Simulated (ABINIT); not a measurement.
**FeAs2 (Lollingite): G0W0 with ABINIT, start to end**

Wanted: ground state, empty states, screening and self-energy for FeAs2 (Lollingite).

Program: ABINIT 10.8.3. Level of theory: LDA and many-body steps on it, plane waves. Results are calculated unless marked as measured.

**The experiments to reproduce.**

- Gap 200 meV: transport activation gap from resistivity above 200 K; electrical resistivity, thermal activation fit; bulk crystal (single crystal grown by chemical vapor transport) (“Highly Dispersive Electron Relaxation and Colossal Thermoelectricity in the Correlated Semiconductor FeSb2”, 2013, arxiv:1309.3048).

Report form: the programs' logs are mostly left out.

## Step 1: The starting structure

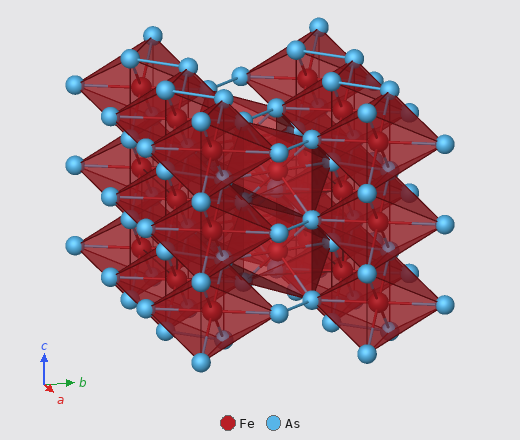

The starting structure, seen slightly off an axis (iron red, arsenic blue). 2×1×2 cells are drawn. Some periodic images of atoms are drawn too.

The cell and positions come from the Crystallography Open Database and are kept as given unless a step says otherwise.

## Step 2: Ground state

This step: ABINIT 10.8.3; DFT, LDA, plane waves, norm-conserving pseudopotentials.

The ground-state density comes first.

run.abi

```
acell 3*1.0 Angstrom
rprim 
  5.301200000000 0.000000000000 0.000000000000
  0.000000000000 5.985800000000 0.000000000000
  0.000000000000 0.000000000000 2.882200000000
ntypat 2
znucl 26 33
natom 6
typat 1 1 2 2 2 2
xred 
  0.000000000000 0.000000000000 -0.000000000000
  0.500000000000 0.500000000000 0.500000000000
  0.176300000000 0.362400000000 -0.000000000000
  0.823700000000 0.637600000000 -0.000000000000
  0.676300000000 0.137600000000 0.500000000000
  0.323700000000 0.862400000000 0.500000000000
pp_dirpath "pseudos"
pseudos "Fe.upf, As.upf"
ecut 65
ngkpt 4 4 6
nshiftk 1
shiftk 0 0 0
kptopt 1
chksymbreak 0
nband 69
occopt 1
tolvrs 1e-08
nstep 60
prtwf 0
indata_prefix "in"
outdata_prefix "out"
tmpdata_prefix "tmp"
```

Started as:

```console
OMP_NUM_THREADS=1 mpirun -n 8 abinit run.abi > log
```

Elapsed: 11 min, on 8 MPI ranks of Arm Neoverse V2, shared host; peak memory 1.6 GiB; 85 min of CPU time.

This step gave:

- total energy: -40433.0344 eV
- gap: 0.2389 eV
- k of the valence top: 0, 0.5, 0.1667
- k of the conduction bottom: 0, 0, 0.3333
- least direct gap: 0.4503 eV
- pressure: -9.320 GPa

The gap is indirect, with the least direct gap 0.21 eV higher.

The cutoff was set for levels, not for stress, so the pressure can be off by some GPa.

## Step 3: Empty states on the mesh, 2×2×4 mesh, 300 bands

The sums over transitions need many empty states on a uniform mesh; this step solves for them.

Edit run.abi of step 2 so:

```diff
@@ -19,3 +19,3 @@
 ecut 65
-ngkpt 4 4 6
+ngkpt 2 2 4
 nshiftk 1
@@ -24,7 +24,10 @@
 chksymbreak 0
-nband 69
-occopt 1
-tolvrs 1e-08
+iscf -2
+irdden 1
+istwfk *1
+nband 300
+nbdbuf 26
+tolwfr 1e-09
 nstep 60
-prtwf 0
+prtvol 0
 indata_prefix "in"
```

The job ended after 8.8 min (8 MPI ranks; peak memory 1.9 GiB).

Numbers from this step:

| Quantity | Value |
| --- | --- |
| gap | 0.2727 eV |
| k of the valence top | 0, 0.5, 0.25 |
| k of the conduction bottom | 0, 0, 0.25 |
| least direct gap | 0.5777 eV |
| k points computed | 12 |
| lowest point of the top converged band, above the valence top | 87.7548 eV |

On this mesh the gap is 0.273 eV. The earlier step found 0.239 eV, so this mesh misses an edge.

## Step 4: Screening, 2×2×4 mesh, 274 bands, screening to 217.7 eV

The RPA dielectric matrix is built and inverted for each q.

This step: RPA screening on LDA, plane waves, norm-conserving pseudopotentials.

Edit run.abi of step 3 so:

```diff
@@ -24,10 +24,11 @@
 chksymbreak 0
-iscf -2
-irdden 1
 istwfk *1
-nband 300
-nbdbuf 26
-tolwfr 1e-09
-nstep 60
-prtvol 0
+occopt 1
+irdwfk 1
+optdriver 3
+nband 274
+ecuteps 8
+inclvkb 2
+awtr 1
+symchi 1
 indata_prefix "in"
@@ -35 +36,2 @@
 tmpdata_prefix "tmp"
+gwmem 10
```

It took 16 min on 8 MPI ranks; peak memory 3.6 GiB.

This step gave:

- ε∞ with local fields, on this mesh, along the program's q direction: 26.82
- the same without local fields: 27.92
- plasma frequency: 43.24 eV
- plane waves in the screening matrix: 673

Local fields lower ε∞ by 4 %. On a Γ-centred mesh this coarse the value itself is usually too large, while a short band sum pulls it down.

## Step 5: Self-energy, 2×2×4 mesh, 274 bands, screening to 217.7 eV

The self-energy is evaluated for the states that the input lists, and the levels follow from it, in one-shot runs by the linearised quasiparticle equation.

This step: G0W0 on LDA, plane waves, norm-conserving pseudopotentials.

Edit run.abi of step 4 so:

```diff
@@ -27,8 +27,21 @@
 irdwfk 1
-optdriver 3
+optdriver 4
 nband 274
+gwcalctyp 0
+ecutsigx 65
+symsigma 1
+nkptgw 4
+kptgw 
+  0.0000000000 0.5000000000 0.2500000000
+  0.0000000000 0.0000000000 0.2500000000
+  0.5000000000 0.5000000000 0.5000000000
+  0.0000000000 0.0000000000 0.0000000000
+bdgw 
+  61 64
+  61 64
+  61 64
+  61 64
 ecuteps 8
-inclvkb 2
-awtr 1
-symchi 1
+irdscr 1
+ppmodel 1
 indata_prefix "in"
```

Run time: 2.5 min. Hardware: 8 MPI ranks; peak memory 4.9 GiB; 20 min of CPU time.

Numbers from this step:

```
G0W0 gap on the mesh                         : 0.3120 eV
starting gap on the mesh                     : 0.2727 eV
k of the valence top                         : 0, 0, 0
k of the conduction bottom                   : 0, 0, 0.25
Z at the valence top                         : 0.705
Z at the conduction bottom                   : 0.724
least direct G0W0 gap on the computed points : 0.7430 eV
```

The gap on the mesh goes from 0.27 eV to 0.31 eV, a correction of +0.04 eV. The start differs from the 0.24 eV found before because the two sample other k points.

Limits: finite bands, cutoff and mesh; no spin polarisation; d states lean on the start; no spin-orbit coupling; coarse k mesh. v1 is the top filled band, c1 the lowest empty one. The levels before and after the correction (eV, zero at the valence-band top of each column):

|  | conduction bottom | valence top |
| --- | --- | --- |
| Kohn-Sham | 0.27 | 0.00 |
| G0W0 | 0.31 | 0.00 |

|  | level | energy (eV) |
| --- | --- | --- |
| Kohn-Sham | (0 0 0.25) v2 | -0.562 |
| Kohn-Sham | (0 0 0.25) v1 | -0.399 |
| Kohn-Sham | (0 0 0.25) c1 | 0.273 |
| Kohn-Sham | (0 0 0.25) c2 | 1.027 |
| Kohn-Sham | Γ v2 | -0.111 |
| Kohn-Sham | Γ v1 | -0.031 |
| Kohn-Sham | Γ c1 | 1.614 |
| Kohn-Sham | Γ c2 | 2.490 |
| G0W0 | (0 0 0.25) v2 | -0.669 |
| G0W0 | (0 0 0.25) v1 | -0.431 |
| G0W0 | (0 0 0.25) c1 | 0.312 |
| G0W0 | (0 0 0.25) c2 | 0.739 |
| G0W0 | Γ v2 | -0.096 |
| G0W0 | Γ v1 | 0.000 |
| G0W0 | Γ c1 | 1.759 |
| G0W0 | Γ c2 | 1.969 |

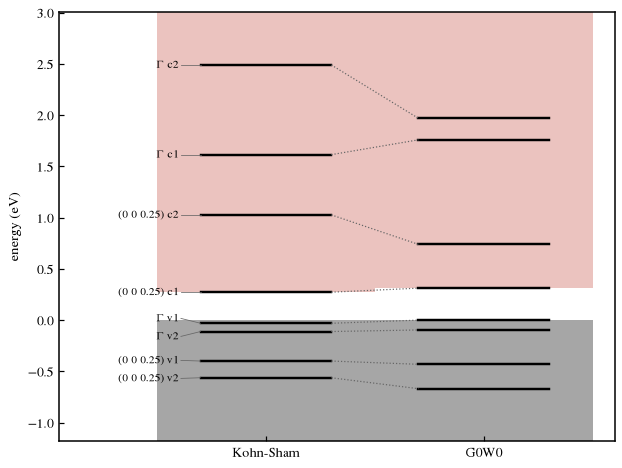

Levels before and after the correction. Shaded: valence and conduction bands.

## Step 6: Where the time went

Times are wall times on 8 MPI ranks of Arm Neoverse V2, shared host, good to a factor of about two.

| step | time | share | memory (GiB) |
| --- | --- | --- | --- |
| ground state | 11 min | 28 % | 1.6 |
| empty states on the mesh | 8.8 min | 23 % | 1.9 |
| screening | 16 min | 42 % | 3.6 |
| self-energy | 2.5 min | 7 % | 4.9 |

## Step 7: Summary of results

```json
{"LDA gap": "0.24 eV, indirect", "G0W0 gap on the mesh": "0.31 eV", "G0W0 gap over the zone (rigid shift)": "0.28 eV", "GW settings": "2×2×4 mesh, 274 bands, screening to 217.7 eV, Godby-Needs plasmon pole", "known limits": "not at the basis limit; mesh may overstate the screening; no spin polarisation; d states lean on the start; no spin-orbit coupling; coarse k mesh"}
```

G0W0 moves the gap on the mesh from 0.27 eV to 0.31 eV (+0.04 eV), with Z of 0.70 and 0.72 at the edges. The mesh misses the band edges by 0.03 eV in all; a rigid shift gives 0.28 eV for the zone. Local fields lower the RPA ε∞ on this mesh from 27.92 to 26.82; a Γ-centred mesh this coarse tends to raise both, most where the direct gap is narrow, while a short band sum lowers them. Against experiment, by G0W0@LDA: the gap of 0.28 eV lies +0.08 eV from the measured 200 meV (transport, 2013). The calculation has static nuclei and no excitons; a measured gap holds zero-point and thermal motion, which mostly lowers it. Bands and cutoff are finite, so the gap is not at the basis limit. The miss can reach some tenths of an eV and take either sign; the mesh is an error of its own. The 2×2×4 mesh is coarse for this cell, which bears on the long-range parts of exchange and screening. The RPA ε∞ on this mesh reaches over 25; with a narrow direct gap a coarse mesh can overstate it, and the correction is then too small. The runs have no spin polarisation. For a closed low-spin shell that is the natural state; where a d or f shell is open it is a constraint, and the gap is then not the crystal's own. With d states at the gap, one-shot GW leans hard on its start. The many-body steps are scalar-relativistic: spin-orbit coupling is not in them.

[Paths, hosts, dates, memory and timing lines, banners, echoed tables and standing remarks are left out of the program output.]

[Logs are printed without paths, hosts, clocks, repeated set-up lines and the standing remarks that a program may print on its own settings, such as how far it seeks lower states.]

[Runs of the session that timed out or met a known fault of the program may be left out.]

[Hosts, paths, dates, database ids (printed as entryN), source tags and the programs' standing remarks are cut or masked in the printed files.]

[G0W0 gaps are taken among the corrected bands and points alone; a level outside them can change the order at an edge.]

[Where the unnamed code stands beside ABINIT at settings called matched, ABINIT's density can come from a denser mesh and the files from another edition; pairs whose starting gaps differed by over 0.03 eV were left out, so agreement reads better than it is.]
